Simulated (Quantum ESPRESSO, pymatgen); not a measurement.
# Ba2CaMoO6: is the PBEsol cell converged?, part 2 of 2

A determination of Ba2CaMoO6 (doi:10.1016/j.jssc.2011.11.007, 2012; from the Crystallography Open Database) has the symmetry Fm-3m by its coordinates and, in the standard setting, a = 8.3801 Å; the temperature isn't stated. No second independent entry passed a screen for date, conditions and known doubts. An edge of 8.37823 Å at 300 K is reported in arxiv:2011.00103. The calculations give a static lattice, without the thermal and zero-point expansion that the measured cell holds, so a cell somewhat smaller than measured can be the better one. Before PBEsol is judged against this, how far do numerical settings move its result?

Plane-wave DFT relaxations.

So far. Step 5 (PBEsol, cutoff 408 eV): PBEsol, cutoff 408 eV: volume error -4.7 %, against -1.1 % for PBEsol; the edges move by 1.22 % at most.

### 6. PBEsol, k-mesh 8×8×8

Level of this step: DFT, PBEsol, plane waves, GBRV 1.5 ultrasoft potentials, scalar-relativistic, no spin, cell and ions relaxed at zero pressure, no thermal or zero-point expansion (Quantum ESPRESSO).

This run takes the base input with another k-mesh, to see whether the cell has converged in Brillouin-zone sampling.

pw.in reads:

```
&control
  calculation = 'vc-relax'
  pseudo_dir = './'
  outdir = './tmp'
  disk_io = 'none'
  tstress = .true.
  tprnfor = .true.
  forc_conv_thr = 3.89e-04
  etot_conv_thr = 1.0e-4
  nstep = 60
/
&system
  ibrav = 0
  nat = 10
  ntyp = 4
  ecutwfc = 40
  ecutrho = 240
  occupations = 'smearing'
  smearing = 'fd'
  degauss = 0.00367
/
&electrons
  conv_thr = 5.0e-08
  mixing_beta = 0.4
  electron_maxstep = 120
/
&ions
/
&cell
  press_conv_thr = 0.15
/
ATOMIC_SPECIES
  Ba 137.327 ba_pbesol_v1.uspp.F.UPF
  Ca 40.078 ca_pbesol_v1.uspp.F.UPF
  Mo 95.950 mo_pbesol_v1.uspp.F.UPF
  O 15.999 o_pbesol_v1.2.uspp.F.UPF
CELL_PARAMETERS angstrom
  0.00000000 4.19005650 4.19005650
  4.19005650 0.00000000 4.19005650
  4.19005650 4.19005650 0.00000000
ATOMIC_POSITIONS crystal
  Ba 0.25000000 0.25000000 0.25000000
  Ba 0.75000000 0.75000000 0.75000000
  Ca 0.00000000 0.00000000 0.00000000
  Mo 0.50000000 0.50000000 0.50000000
  O 0.72814000 0.27186000 0.27186000
  O 0.27186000 0.72814000 0.27186000
  O 0.27186000 0.72814000 0.72814000
  O 0.72814000 0.27186000 0.72814000
  O 0.27186000 0.27186000 0.72814000
  O 0.72814000 0.72814000 0.27186000
K_POINTS automatic
  8 8 8 0 0 0
```

Run with:

```sh
OMP_NUM_THREADS=1 mpirun -n 4 pw.x -nk 4 -in pw.in > pw.x.log
```

What it wrote:

```text
[banner, memory and clock lines left out]
Program PWSCF v.7.5 starts

          URL

     Message from routine setup:
     using ibrav=0 with symmetry is DISCOURAGED, use correct ibrav instead

     G-vector sticks info

     bravais-lattice index     =            0
     lattice parameter (alat)  =      11.1978  a.u.
     unit-cell volume          =     992.8559 (a.u.)^3
     number of atoms/cell      =           10
[...]
Computing stress (Cartesian axis) and pressure

     negative rho (up, down):  1.781E-01 0.000E+00
          total   stress  (Ry/bohr**3)                   (kbar)     P=       -0.18
[...]
-0.00000000  -0.00000119  -0.00000000           -0.00       -0.18       -0.00
   0.00000000  -0.00000000  -0.00000119            0.00       -0.00       -0.18

     Message from routine punch:
     Nothing written, as per user request (disk_io='none')

     [... timings left out ...]
[key lines of the parts left out:]
!    total energy              =    -549.05367676 Ry
the Fermi energy is    10.3625 ev
convergence has been achieved in  12 iterations
```

It took 6.4 min on 4 MPI ranks of Arm Neoverse N1, shared host; peak memory 0.96 GiB.

Conventional cell: a = 8.3481 Å (-0.38 %); volume 14.545 Å³ an atom.

PBEsol, k-mesh 8×8×8: volume error -1.1 %, against -1.1 % for PBEsol; the edges move by 0.00 % at most.

### 7. PBEsol (QE, PseudoDojo)

Quantum ESPRESSO runs PBEsol again with another set of potentials, PseudoDojo 0.4.1 norm-conserving, and a cutoff of 1143 eV that wasn't tested.

pw.in: that of step 6 with these lines changed.

```diff
@@ -15,4 +15,4 @@
   ntyp = 4
-  ecutwfc = 40
-  ecutrho = 240
+  ecutwfc = 84
+  ecutrho = 336
   occupations = 'smearing'
@@ -32,6 +32,6 @@
 ATOMIC_SPECIES
-  Ba 137.327 ba_pbesol_v1.uspp.F.UPF
-  Ca 40.078 ca_pbesol_v1.uspp.F.UPF
-  Mo 95.950 mo_pbesol_v1.uspp.F.UPF
-  O 15.999 o_pbesol_v1.2.uspp.F.UPF
+  Ba 137.327 Ba.upf
+  Ca 40.078 Ca.upf
+  Mo 95.950 Mo.upf
+  O 15.999 O.upf
 CELL_PARAMETERS angstrom
@@ -52,2 +52,2 @@
 K_POINTS automatic
-  8 8 8 0 0 0
+  6 6 6 0 0 0
```

What it wrote:

```text
[banner, memory and clock lines left out]
Program PWSCF v.7.5 starts

          URL

     Message from routine setup:
     using ibrav=0 with symmetry is DISCOURAGED, use correct ibrav instead

     G-vector sticks info

     bravais-lattice index     =            0
     lattice parameter (alat)  =      11.1978  a.u.
     unit-cell volume          =     992.8559 (a.u.)^3
     number of atoms/cell      =           10
[...]
SCF correction compared to forces is large: reduce conv_thr to get better values

     Computing stress (Cartesian axis) and pressure

          total   stress  (Ry/bohr**3)                   (kbar)     P=       -0.06
[...]
-0.00000000  -0.00000040  -0.00000000           -0.00       -0.06       -0.00
  -0.00000000  -0.00000000  -0.00000040           -0.00       -0.00       -0.06

     Message from routine punch:
     Nothing written, as per user request (disk_io='none')

     [... timings left out ...]
[key lines of the parts left out:]
!    total energy              =    -529.08762491 Ry
the Fermi energy is    10.3843 ev
convergence has been achieved in  14 iterations
```

Run time: 9.2 min. Hardware: 4 MPI ranks; peak memory 0.88 GiB; 37 min of CPU time.

Conventional cell: a = 8.3404 Å (-0.47 %); volume 14.504 Å³ an atom.

PBEsol (QE, PseudoDojo): volume error -1.4 %, against -1.1 % for PBEsol; the edges move by 0.09 % at most.

### 8. Side by side

| run | Δa (%) | ΔV (%) | largest atom shift from the start (Å) | wall time |
| --- | --- | --- | --- | --- |
| PBEsol | -0.38 | -1.1 | 0.013 | 3.7 min |
| PBEsol, k-mesh 3×3×3 | -0.37 | -1.1 | 0.012 | 99 s |
| PBEsol, cutoff 735 eV | -0.41 | -1.2 | 0.013 | 6.4 min |
| PBEsol, k-mesh 8×8×8 | -0.38 | -1.1 | 0.013 | 6.4 min |
| PBEsol (QE, PseudoDojo) | -0.47 | -1.4 | 0.013 | 9.2 min |

Shifts are changes of fractional coordinates times the final cell. Quantum ESPRESSO times are on 4 MPI ranks of Arm Neoverse N1, shared host.

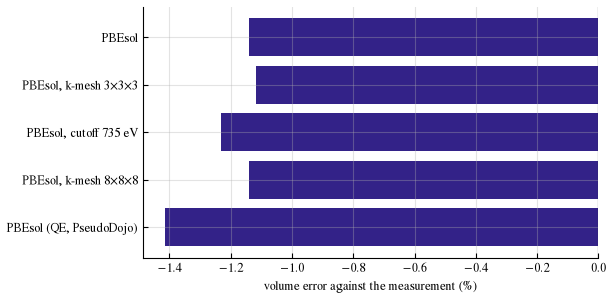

Volume error of each run; bars to the left are cells smaller than measured.

### 9. Summary of results

```yaml
measured_volume: 14.713 Å³ an atom
pbesol_base_settings: 14.545 Å³ an atom (-1.1 %)
range_over_the_runs_of_the_table: -1.4 to -1.1 %
```

Among the runs of the table, settings and potentials move the PBEsol volume by 0.3 points at most (PBEsol (QE, PseudoDojo)) and single edges by 0.09 %, against a volume error of -1.1 % in the base run. A denser mesh and a higher cutoff move no edge by more than 0.04 %. With other potentials the volume differs by -0.3 points (PBEsol (QE, PseudoDojo)); their own cutoffs and meshes weren't tested, so this compares set-ups and not programs. Thermal and zero-point motion add to the measured volume, from a few tenths of a percent in stiff or open networks to a few percent in soft salts, soft metals and crystals of the lightest elements. A static lattice lacks it, so the fair target lies below the measured volume, by an amount that wasn't calculated. The series held 9 more runs that this account leaves out, of which 2 used unsound settings on purpose. Their results may lie outside the ranges given here.

[Logs are printed without paths, hosts, clocks, repeated set-up lines and the standing remarks that a program may print on its own settings, such as how far it seeks lower states.]

[Hosts, paths, dates, database ids (printed as entryN), source tags and the programs' standing remarks are cut or masked in the printed files.]

[Quantum ESPRESSO's closing line is left out.]
